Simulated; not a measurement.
## CsPbCl3 (Pm-3m): following an unstable mode

Aim: this structure of CsPbCl3 (Pm-3m) is to be tested for unstable modes, and one is followed downhill.

Calculated with an electronic-structure code; DFT PBEsol, scalar-relativistic, plane waves, PAW; PAW set soft_1.

## Step 1: Set-up

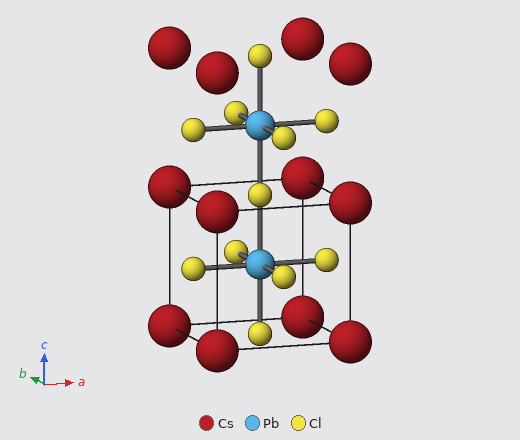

The cell as given, slightly off an axis (caesium red, lead blue, chlorine yellow). 1×1×2 cells are drawn. Some periodic images of atoms are drawn too.

Structure file:

```cif
data_structure
_symmetry_space_group_name_H-M 'Pm-3m'
_symmetry_Int_Tables_number 221
_cell_length_a 5.6187
_cell_length_b 5.6187
_cell_length_c 5.6187
_cell_angle_alpha 90.000
_cell_angle_beta 90.000
_cell_angle_gamma 90.000
_cell_volume 177.38
loop_
_atom_site_label
_atom_site_type_symbol
_atom_site_symmetry_multiplicity
_atom_site_Wyckoff_symbol
_atom_site_fract_x
_atom_site_fract_y
_atom_site_fract_z
_atom_site_occupancy
Cs1 Cs 1 a 0.00000 0.00000 0.00000 1
Pb1 Pb 1 b 0.50000 0.50000 0.50000 1
Cl1 Cl 3 c 0.50000 0.50000 0.00000 1
```

## Step 2: Phonons on a q mesh

The cell comes from relaxations at this level that are not shown. Stability and thermal properties need the whole zone. Linear response on a 2×2×2 q mesh gives force constants as far as a supercell of that size would, and the tensors from the zone-centre run are typed in so that the long-range dipole term is interpolated apart.

Input file input.yaml:

```yaml
crystal:
  lattice:
    - [5.6186639858, 0.0, 0.0]
    - [0.0, 5.6186639858, 0.0]
    - [0.0, 0.0, 5.6186639858]
  atoms:
    - { symbol: Cs, position: [0.0, 0.0, 0.0] }
    - { symbol: Pb, position: [0.5, 0.5, 0.5] }
    - { symbol: Cl, position: [0.5, 0.5, 0.0] }
    - { symbol: Cl, position: [0.0, 0.5, 0.5] }
    - { symbol: Cl, position: [0.5, 0.0, 0.5] }
kpoints:
  mp_grid: { grid: [8, 8, 8] }
hamiltonian:
  xc: pbesol
  pseudopotentials: { kind: paw, paw: { folder: soft_1 }, xc_functional: pbe }
scf:
  occupations: { method: fixed }
output:
  eigenvalues: true
phonons:
  method: dfpt
  qmesh: [2, 2, 2]
  temperatures: { t_max: 1000, t_step: 50 }
  qpath:
    path:
      - [[0.0, 0.0, 0.0], [0.0, 0.5, 0.0], [0.5, 0.5, 0.0], [0.0, 0.0, 0.0], [0.5, 0.5, 0.5], [0.0, 0.5, 0.0]]
      - [[0.5, 0.5, 0.5], [0.5, 0.5, 0.0]]
    npoints: 10
  non_analytic_term:
    high_frequency_dielectric_tensor: [[4.0422, 0.0, 0.0], [0.0, 4.0422, 0.0], [0.0, 0.0, 4.0422]]
    born_effective_charges:
      - { species: Cs, tensor: [[1.3223, 0.0, 0.0], [0.0, 1.3223, 0.0], [0.0, 0.0, 1.3223]] }
      - { species: Pb, tensor: [[3.9503, 0.0, 0.0], [0.0, 3.9503, 0.0], [0.0, 0.0, 3.9503]] }
      - { species: Cl, tensor: [[-0.724, 0.0, 0.0], [0.0, -0.724, 0.0], [0.0, 0.0, -3.8247]] }
      - { species: Cl, tensor: [[-3.8247, 0.0, 0.0], [0.0, -0.724, 0.0], [0.0, 0.0, -0.724]] }
      - { species: Cl, tensor: [[-0.724, 0.0, 0.0], [0.0, -3.8247, 0.0], [0.0, 0.0, -0.724]] }
    source: "zone-centre run at this cell"
```

Started as:

```
$ dft run input.yaml --threads 4 --pin off --max-ram 10240MiB --backend cpu --events-out ev --progress --plain --runs-dir out
```

Numbers of over 12 decimals in the logs are rounded to 6 here.

The program printed:

```text
Engine: dft, aarch64-unknown-linux-gnu
Pseudopotentials: kind: paw
Pseudopotential: Cs, paw, valence charge 9, recommended cutoff 420 eV (normal), soft_1/Cs.paw
Pseudopotential: Pb, paw, valence charge 14, recommended cutoff 420 eV (normal), soft_1/Pb.paw
Pseudopotential: Cl, paw, valence charge 7, recommended cutoff 420 eV (normal), soft_1/Cl.paw
Functional definition: PBEsol
  exchange = pbesol_x
  correlation = pbesol_c
Crystal: 5 atoms, lattice volume = 177.378 Å³
Basis set: ecut = 420 eV, 3431 PW (Γ), exchange–correlation on 80×80×80 points (8 copies of the dense FFT grid, shifted against one another)
Bands: 27, of which v1, the nominal top of the filled ones, is band 22 counted from 1 (21 counted from 0)
Symmetry: 48 space group operations
k-points: 35 of 512
Non-local potential: Cs, projectors of the file, l = 0: 3, l = 1: 2, l = 2: 2, l = 3: 2
Non-local potential: Pb, projectors of the file, l = 0: 2, l = 1: 2, l = 2: 2, l = 3: 1
Non-local potential: Cl, projectors of the file, l = 0: 2, l = 1: 2, l = 2: 1
PAW form: soft (Blöchl's): semilocal exchange-correlation on the pseudo side does not see the compensation charge
PAW frozen core: Cs, regenerated for the run's functional, and the local potential with it (the file was generated under x = pbe(κ = 0.804, μ = 0.219515), c = pbe(β = 0.066725))
PAW frozen core: Pb, regenerated for the run's functional, and the local potential with it (the file was generated under x = pbe(κ = 0.804, μ = 0.219515), c = pbe(β = 0.066725))
PAW frozen core: Cl, regenerated for the run's functional, and the local potential with it (the file was generated under x = pbe(κ = 0.804, μ = 0.219515), c = pbe(β = 0.066725))
PAW one-centre angular grid: Cs, 194 points (default); XC on 64 Gauss nodes
PAW one-centre angular grid: Pb, 590 points (default); XC on 64 Gauss nodes
PAW one-centre angular grid: Cl, 110 points (default); XC on 64 Gauss nodes
Initial density: superposition of atomic densities (chi_scale 0.1, normalization cell, long waves kept (reshape's long-wave potential 0.01 eV rms))
Initial wavefunctions: pseudopotential atomic-orbital guess
Functional: x = pbesol(κ = 0.804, μ = 0.123457), c = pbesol(β = 0.046)
SCF iter   1: F=—  HF=-20534.057203 eV  |F-HF|=—  |Δ(HF+E_count)|=         —  Δρ=2.39e-2  dr2=2.20e0  ethr=3.10e-3  ⟨swp⟩=5.0  Hψ=3979  notcnv=0  defer=61
preconditioner: auto → Resta (q_TF=auto, 2.163 Å⁻¹)  ε∞=3.0  [insulator: Δε(μ)=1.496 eV  Ē_g=12.630 eV  n_scr=26 (ndim 8)  ℏωp=18.1 eV  f_vac=0.014  ε∞_Penn≈3.0]
SCF iter   2: F=—  HF=-20533.316899 eV  |F-HF|=—  |Δ(HF+E_count)|=   7.40e-1  Δρ=1.08e-2  dr2=6.67e-1  ethr=3.10e-3  ⟨swp⟩=3.6  Hψ=2168  notcnv=0  defer=73
SCF iter   3: F=—  HF=-20532.999054 eV  |F-HF|=—  |Δ(HF+E_count)|=   3.18e-1  Δρ=3.19e-3  dr2=5.25e-2  ethr=1.52e-3  ⟨swp⟩=3.7  Hψ=2169  notcnv=0  defer=94
SCF iter   4: F=—  HF=-20532.980824 eV  |F-HF|=—  |Δ(HF+E_count)|=   1.82e-2  Δρ=1.16e-3  dr2=3.28e-3  ethr=1.19e-4  ⟨swp⟩=3.1  Hψ=1789  notcnv=0  defer=97
SCF iter   5: F=—  HF=-20532.982001 eV  |F-HF|=—  |Δ(HF+E_count)|=   1.18e-3  Δρ=1.95e-4  dr2=7.19e-5  ethr=7.47e-6  ⟨swp⟩=2.9  Hψ=1549  notcnv=0  defer=102
SCF iter   6: F=—  HF=-20532.982109 eV  |F-HF|=—  |Δ(HF+E_count)|=   1.08e-4  Δρ=2.57e-5  dr2=1.24e-6  ethr=1.63e-7  ⟨swp⟩=2.0  Hψ=1701  notcnv=0  defer=102
SCF iter   7: F=—  HF=-20532.982114 eV  |F-HF|=—  |Δ(HF+E_count)|=   4.79e-6  Δρ=7.02e-6  dr2=6.36e-8  ethr=2.81e-9  ⟨swp⟩=2.0  Hψ=1676  notcnv=0  defer=94
SCF iter   8: F=—  HF=-20532.982114 eV  |F-HF|=—  |Δ(HF+E_count)|=   3.22e-8  Δρ=1.34e-6  dr2=2.83e-9  ethr=1.44e-10  ⟨swp⟩=2.0  Hψ=1645  notcnv=0  defer=94
SCF iter   9: F=—  HF=-20532.982114 eV  |F-HF|=—  |Δ(HF+E_count)|=   2.23e-9  Δρ=2.31e-7  dr2=9.78e-11  ethr=6.44e-12  ⟨swp⟩=2.0  Hψ=1645  notcnv=0  defer=94
SCF iter  10: F=-20532.982114 eV  HF=-20532.982114 eV  |F-HF|=2.18e-11  |Δ(HF+E_count)|=  2.15e-10  Δρ=4.11e-8  dr2=5.09e-12  ethr=1.00e-12  ⟨swp⟩=16.3  Hψ=7225  notcnv=0
SCF 1 converged in 10 iterations: F = -20532.982114 eV  dr2 = 5.09e-12
  greatest PAW one-centre occupation: 0.982 electrons in one spin orbital (limit 2), on the Pb atom at site 1 (counted from 0), in its partial waves of l = 2
NSCF: frozen V_eff on 35 k-points
NSCF: frozen V_eff on 125 k-points
DFPT response loops at q = (0, 0, 0) (fractional): preconditioner auto → Resta (q_TF=auto, 2.163 Å⁻¹)  ε∞=5.7 (no band partly filled); β = 1.00, the filter's whole step (`scf.mixing.beta` (0.50) is not read by the response loops at its default; to damp them type it under 1.00, their step now; it binds the ground state too); Broyden in place of MSR1
NSCF: frozen V_eff on 250 k-points
DFPT response loops at q = (0, 0, -0.5) (fractional): mixed as the last ones told, above
NSCF: frozen V_eff on 250 k-points
DFPT response loops at q = (0, -0.5, -0.5) (fractional): mixed as the last ones told, above
NSCF: frozen V_eff on 250 k-points
DFPT response loops at q = (-0.5, -0.5, -0.5) (fractional): mixed as the last ones told, above
SCF converged after 10 iterations
Free energy (F): -20532.982114 eV
Harris-Foulkes:  -20532.982114 eV  (|F-HF|=2.18e-11)
Internal energy: -20532.982114 eV  (E = F + TS)
E sigma→0 (E₀):  -20532.982114 eV
Fermi energy:    3.940031 eV
--- Per-component energies (eV) ---
  E_band       = -238.666030
  E_kinetic    = 892.666674
  E_local      = -2617.065289  (includes V_loc(G=0)·N_el)
  E_nonlocal   = 426.043212
  E_hartree    = 983.312846
  E_xc         = -702.547704
  E_vxc        = -624.674680  (∫ρ·V_xc dr)
  E_paw        = -17141.422897  (= ΣΔE_a)
  E_vpaw       = -282.261933  (= ΣTr[D̂ρ^β])
  E_aug_tail   = 0.000328  (compensation charges beyond the density's cutoff)
  E_ewald      = -2374.410915
  E_core_change = 0.441631  (= ΣΔE_core)
  E_smearing   = -0.000000  (= −TS)
  E_closure    = -0.000000  (closes the sum)
  Σ components = -20532.982114   (vs F -20532.982114, Δ=0.00e0)
--- Band table (eV; the first three rows and the last of 35) ---
  k-point 0: bands = [... 18 lower, 1.3639, 1.4693, 1.4693, 1.4693, 7.1920, 8.2004, 8.2004, 9.0863, ... 1 higher]
  k-point 1: bands = [... 18 lower, 1.3491, 1.4532, 1.4532, 1.4672, 7.3422, 8.3044, 8.3127, 9.1335, ... 1 higher]
  k-point 2: bands = [... 18 lower, 1.3131, 1.4144, 1.4144, 1.5540, 7.6987, 8.5055, 8.6085, 8.7305, ... 1 higher]
  k-point 34: bands = [... 18 lower, 1.7941, 1.7941, 1.7941, 3.9400, 5.7837, 5.7837, 5.7837, 8.9584, ... 1 higher]
--- Phonons (Γ-DFPT): 4 representative perturbations + reference (Σ response iterations 14) ---
  ASR residual: 1.105e-4 → 0.000e0 eV/Å²; symmetrization residual: 3.434e-5 eV/Å²
  ASR residual per site (eV/Å²): 1.32e-5 2.26e-5 1.11e-4 1.11e-4 1.11e-4
  Γ frequencies (cm⁻¹): -21.58 -21.58 -21.58 0.00 0.00 0.00 20.40 20.40 20.40 51.83 51.83 51.83 136.03 136.03 136.03
--- Phonons (arbitrary-q DFPT): 4 irreducible q on the 2×2×2 mesh ---
  q = [0.0000, 0.0000, 0.0000] (star 1, of the zone-centre solve; hermiticity 2.80e-5, symmetrization 8.85e-12): -21.58 -21.58 -21.58 -0.00 -0.00 0.00 20.40 20.40 20.40 51.83 51.83 51.83 136.03 136.03 136.03
  q = [0.0000, 0.0000, -0.5000] (star 3, 9 solved perturbations in 975 linear systems a pass and spin channel, the states on 125 of 512 k-point pairs; hermiticity 5.40e-6, symmetrization 3.35e-12): -13.36 -13.36 10.54 10.54 35.26 38.59 42.97 42.97 43.88 43.88 52.08 110.89 136.23 136.23 247.99
  q = [0.0000, -0.5000, -0.5000] (star 3, 9 solved perturbations in 975 linear systems a pass and spin channel, the states on 125 of 512 k-point pairs; hermiticity 6.12e-6, symmetrization 4.21e-13): -47.48 -20.61 -20.61 7.79 34.70 41.37 41.37 45.26 45.26 87.55 102.60 102.60 136.32 220.69 256.76
  q = [-0.5000, -0.5000, -0.5000] (star 1, 4 solved perturbations in 350 linear systems a pass and spin channel, the states on 125 of 512 k-point pairs; hermiticity 7.18e-7, symmetrization 9.74e-12): -47.93 -47.93 -47.93 -11.77 -11.77 -11.77 80.88 80.88 80.88 98.46 98.46 98.46 220.41 220.41 262.75
  sum rule: each row above includes the acoustic sum rule's correction from the zone centre's row sums; it moved no ω² by more than (0.92 cm⁻¹)²
  mesh force constants: q→R imaginary residual 6.58e-18; ASR residual 1.105e-4 → 0.000e0 eV/Å²; symmetrization residual 6.217e-15 eV/Å²
  interpolated dispersion: 63 rows × 15 modes
  density of states and harmonic sums: on the 12×12×12 q-mesh, interpolated from the force constants of a 2×2×2 supercell (with the dipole–dipole term of supplied tensors)
  largest difference from the sums on the solved wave vectors: F 4.76e-2 eV, S 5.10e-5 and C_V 1.74e-5 eV/K
  zero-point energy: 0.064367 eV/cell   skipped modes (ω ≤ 0): 291, of them read as no rigid motion or as one in doubt: 288 (3.414e0 modes/cell left out, lowest -47.93 cm⁻¹)   left out of the sums: 2.28e-1 of the cell's modes: C_V's classical limit lies that fraction below 3 k_B per atom; for a crystal, a wire or a layer, F and S can be off by more, and a phonons.interpolated_qmesh denser along its periods is the remedy for the sampling
```

Elapsed: 6.3 min, on 4 threads of Arm Neoverse V1, shared host; peak memory 1.8 GiB.

The column dr2 measures how far the density is from self-consistency, as an energy; F and HF (Harris–Foulkes) agree once it is small.

Numbers from this step:

```yaml
gap_on_the_k_mesh: 1.844 eV
volume_per_atom: 35.48 Å³
sum_rule_residual_before_enforcement: 1.11e-4 eV/Å²
lowest_frequency_on_the_path: -47.93 cm⁻¹
point_group: m-3m
highest_frequency_on_the_path_or_at_a_solved_wavevector: 262.8 cm⁻¹
highest_optical_mode_at_the_zone_centre_no_lo_to_term: 136.0 cm⁻¹
lowest_optical_zone_centre_mode: -21.58 cm⁻¹
lowest_mode_on_the_q_mesh_acoustic_modes_at_gamma_apart: -47.93 cm⁻¹
```

Frequencies (cm⁻¹) solved at each irreducible wavevector; negative means imaginary. Frequencies by wavevector, by row:

```tsv
q in reciprocal lattice units	star	mode 1	mode 2	mode 3	mode 4	mode 13	mode 14	mode 15
0 0 0	1	-21.6	-21.6	-21.6	0	136	136	136
0 0 -0.5	3	-13.4	-13.4	10.5	10.5	136.2	136.2	248
0 -0.5 -0.5	3	-47.5	-20.6	-20.6	7.8	136.3	220.7	256.8
-0.5 -0.5 -0.5	1	-47.9	-47.9	-47.9	-11.8	220.4	220.4	262.8
```

Interpolated from a 2×2×2 q mesh, with the LO-TO term (at Γ the limit along the path; where Γ stands inside the path, tables give the limit on arrival). Phonon branches along the path, in cm⁻¹:

```tsv
point	branch 1	branch 2	branch 3	branch 4	branch 12	branch 13	branch 14	branch 15
Γ	-22	-22	0	0	56	136	136	232
X	-13	-13	10	10	111	136	136	248
M	-48	-21	-21	8	103	136	221	257
Γ	-22	-22	0	0	56	136	136	232
R	-48	-48	-48	-12	98	220	220	263
X	-13	-13	10	10	111	136	136	248
jump to R	-48	-48	-48	-12	98	220	220	263
M	-48	-21	-21	8	103	136	221	257
```

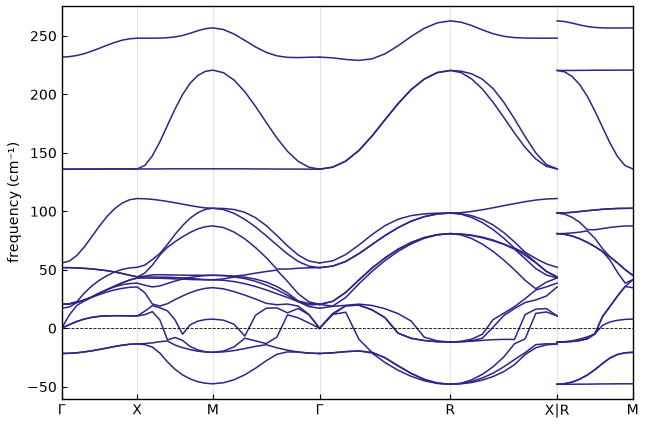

Phonon branches along the path.

Symmetry leaves 4 wavevectors to solve. The lowest mode among them, the acoustic zeros apart, lies at q = (-0.5, -0.5, -0.5) and is imaginary, 47.9i cm⁻¹, so the energy falls along it.

## Step 3: The mode frozen in, largest atomic shift 0 Å

The mode followed lies at q = (-0.5, -0.5, -0.5) with frequency 47.9i cm⁻¹ and is 3-fold degenerate, the softest among the wavevectors solved. At small amplitude the distorted cell has space group no. 74 by a symmetry search on the positions. The undistorted cell that holds it gives the zero of energy on the same k mesh.

System of this step: CsPbCl3. It takes space group Pm-3m (No. 221, cubic). Conventional cell: a = 5.619 Å, b = 5.619 Å, c = 5.619 Å, α = 90.00°, β = 90.00°, γ = 90.00°. Cs has 12 Cl at 3.97 Å nearest. Nearest to Pb lie 6 Cl at 2.81 Å. Cl has 2 Pb at 2.81 Å and 4 Cs at 3.97 Å nearest. Farther neighbours and most contacts between anions are not listed.

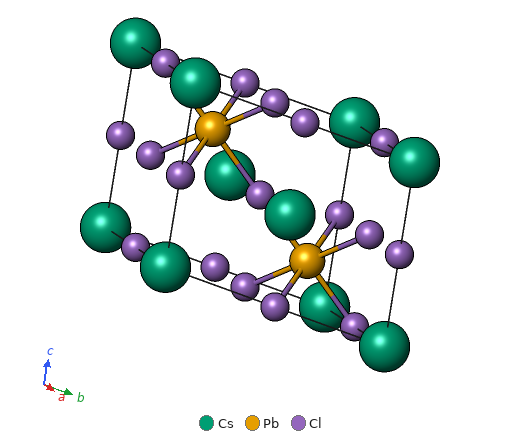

The cell of this step (caesium teal, lead orange, chlorine purple). Some periodic images of atoms are drawn too.

Input file input.yaml:

```yaml
crystal:
  lattice:
    - [5.6186639858, 5.6186639858, 0.0]
    - [5.6186639858, 0.0, 5.6186639858]
    - [5.6186639858, 0.0, -5.6186639858]
  atoms:
    - { symbol: Cs, position: [0.0, 0.0, 0.0] }
    - { symbol: Cs, position: [0.0, 0.5, 0.5] }
    - { symbol: Pb, position: [0.5, 0.25, 0.75] }
    - { symbol: Pb, position: [0.5, 0.75, 0.25] }
    - { symbol: Cl, position: [0.5, 0.0, 0.0] }
    - { symbol: Cl, position: [0.5, 0.5, 0.5] }
    - { symbol: Cl, position: [0.5, 0.0, 0.5] }
    - { symbol: Cl, position: [0.5, 0.5, 0.0] }
    - { symbol: Cl, position: [0.0, 0.5, 0.0] }
    - { symbol: Cl, position: [0.0, 0.0, 0.5] }
kpoints:
  mp_grid: { grid: [6, 6, 6] }
hamiltonian:
  xc: pbesol
  pseudopotentials: { kind: paw, paw: { folder: soft_1 }, xc_functional: pbe }
scf:
  occupations: { method: gaussian, width: 0.02 }
output:
  forces: true
  stress: true
  eigenvalues: true
```

The program printed:

```text
[...]
Crystal: 10 atoms, lattice volume = 354.756 Å³
Basis set: ecut = 420 eV, 6879 PW (Γ), exchange–correlation on 108×108×108 points (8 copies of the dense FFT grid, shifted against one another)
Bands: 54, of which v1, the nominal top of the filled ones, is band 44 counted from 1 (43 counted from 0)
Symmetry: 96 space group operations
[...]
k-points: 16 of 216
[...]
k-point 0: bands = [... 40 lower, 1.7940, 1.7940, 1.7940, 3.9400, 5.7838, 5.7838, 5.7838, 7.1919, ... 4 higher]
  k-point 1: bands = [... 40 lower, 1.7344, 1.7344, 1.7626, 3.4857, 6.0845, 6.0845, 6.2266, 7.3884, ... 4 higher]
  k-point 2: bands = [... 40 lower, 1.6362, 1.6362, 1.6790, 2.6482, 6.8331, 6.8331, 7.0550, 7.8366, ... 4 higher]
  k-point 15: bands = [... 40 lower, 1.4881, 1.6982, 2.3670, 2.7289, 6.4987, 6.7516, 7.2232, 8.5879, ... 4 higher]
[key lines of the parts left out:]
SCF converged after 8 iterations
Free energy (F): -41065.964603 eV
Fermi energy:    4.861757 eV
P = ⅓ Tr σ = -0.0100 GPa (-0.100 kbar)
```

It took 6.7 s on 4 threads; peak memory 0.91 GiB.

This step gave:

| Quantity | Value |
| --- | --- |
| pressure | -0.01003 GPa |
| energy from the undistorted cell | 0 meV/atom |

At this level the gap is 1.84 eV on the k-mesh of the self-consistent run, which can miss the band edges.

## Step 4: The mode frozen in, largest atomic shift 0.6 Å

The atoms are moved along the unstable eigenvector, the largest shift by 0.6 Å, with the cell fixed.

input.yaml, the sections that differ from step 3:

```yaml
crystal:
  lattice:
    - [5.6186639858, 5.6186639858, 0.0]
    - [5.6186639858, 0.0, 5.6186639858]
    - [5.6186639858, 0.0, -5.6186639858]
  atoms:
    - { symbol: Cs, position: [0.0, 0.0, 0.0] }
    - { symbol: Cs, position: [0.0, 0.5, 0.5] }
    - { symbol: Pb, position: [0.5, 0.25, 0.75] }
    - { symbol: Pb, position: [0.5, 0.75, 0.25] }
    - { symbol: Cl, position: [0.4244902223, 0.0755097777, 0.0755097777] }
    - { symbol: Cl, position: [0.5755097777, 0.4244902223, 0.4244902223] }
    - { symbol: Cl, position: [0.5, -0.0377548889, 0.5377548889] }
    - { symbol: Cl, position: [0.5, 0.5377548889, -0.0377548889] }
    - { symbol: Cl, position: [0.0, 0.5377548889, -0.0377548889] }
    - { symbol: Cl, position: [0.0, -0.0377548889, 0.5377548889] }
# kpoints, hamiltonian, scf, output: as in step 3
```

The program printed:

```text
[...]
Crystal: 10 atoms, lattice volume = 354.756 Å³
Basis set: ecut = 420 eV, 6879 PW (Γ), exchange–correlation on 108×108×108 points (8 copies of the dense FFT grid, shifted against one another)
Bands: 54, of which v1, the nominal top of the filled ones, is band 44 counted from 1 (43 counted from 0)
Symmetry: 8 space group operations
[...]
k-points: 46 of 216
[...]
k-point 0: bands = [... 40 lower, 1.6326, 1.6720, 1.6847, 3.5061, 5.7189, 5.7402, 5.7598, 7.3771, ... 4 higher]
  k-point 1: bands = [... 40 lower, 1.6199, 1.6454, 1.6951, 3.1442, 5.9690, 6.0022, 6.0886, 7.5668, ... 4 higher]
  k-point 2: bands = [... 40 lower, 1.5749, 1.5871, 1.7027, 2.4397, 6.5743, 6.6298, 6.8380, 7.9199, ... 4 higher]
  k-point 45: bands = [... 40 lower, 1.4431, 1.5964, 2.2165, 2.4936, 6.2940, 6.4609, 6.9106, 8.1022, ... 4 higher]
[key lines of the parts left out:]
SCF converged after 8 iterations
Free energy (F): -41066.065763 eV
Fermi energy:    4.612517 eV
P = ⅓ Tr σ = -0.4669 GPa (-4.669 kbar)
```

It took 18 s on 4 threads; peak memory 1.2 GiB; 69 s of CPU time.

Numbers from this step:

```
pressure                         : -0.4669 GPa
gap on the k-mesh                : 2.213 eV
energy from the undistorted cell : -10.12 meV/atom
```

The energy, extrapolated to zero smearing, is -10.12 meV/atom against the undistorted cell.

The run ends at a pressure of -0.47 GPa, with forces up to 0.12 eV/Å.

## Step 5: Energy along the mode, all amplitudes (two of the runs are shown above)

An imaginary frequency means negative curvature, so the energy should fall and then rise again as anharmonic terms take over.

This step gave:

| Item | Value |
| --- | --- |
| depth at the lowest point sampled | 10.12 meV/atom |
| largest atomic shift at that point | 0.6 Å |

Energy from the parent against largest atomic shift:

```tsv
largest atomic shift (Å)	energy from the parent (meV/atom)
0.000	0
0.040	-0.095
0.080	-0.379
0.140	-1.14
0.220	-2.69
0.320	-5.20
0.450	-8.51
0.600	-10.1
```

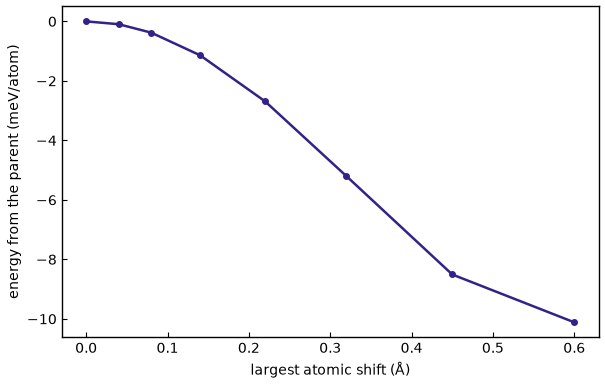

Energy from the parent against largest atomic shift.

Displacement at unit largest shift by atom:

```tsv
atom	x (Å)	y (Å)	z (Å)	size
Cs1	0.000	0.000	0.000	0.000
Cs2	0.000	0.000	0.000	0.000
Pb3	0.000	0.000	0.000	0.000
Pb4	0.000	0.000	0.000	0.000
Cl5	0.707	-0.707	0.000	1.000
Cl6	-0.707	0.707	0.000	1.000
Cl7	0.000	0.000	-0.707	0.707
Cl8	0.000	0.000	0.707	0.707
Cl9	0.000	0.000	0.707	0.707
Cl10	0.000	0.000	-0.707	0.707
```

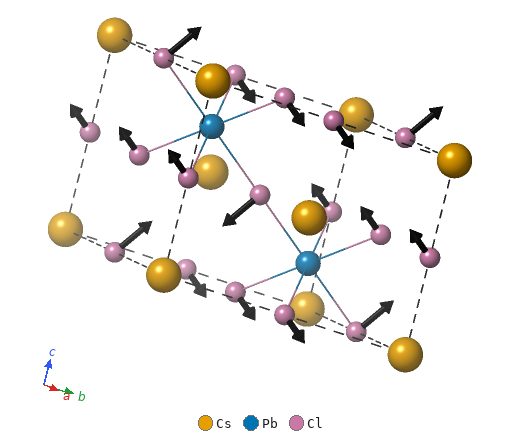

Displacement at unit largest shift as arrows, the longest 1.000 Å. Some periodic images of atoms are drawn too.

The lowest of the steps tried is the last one, at 0.6 Å, 10.1 meV/atom below the parent; the bottom of the well need not coincide with a step.

(Continued in part 2 of 2.)

[Logs are printed without paths, hosts, clocks, repeated set-up lines and the standing remarks that a program may print on its own settings, such as how far it seeks lower states.]

[Hosts, paths, dates, database ids (printed as entryN), source tags and the programs' standing remarks are cut or masked in the printed files.]
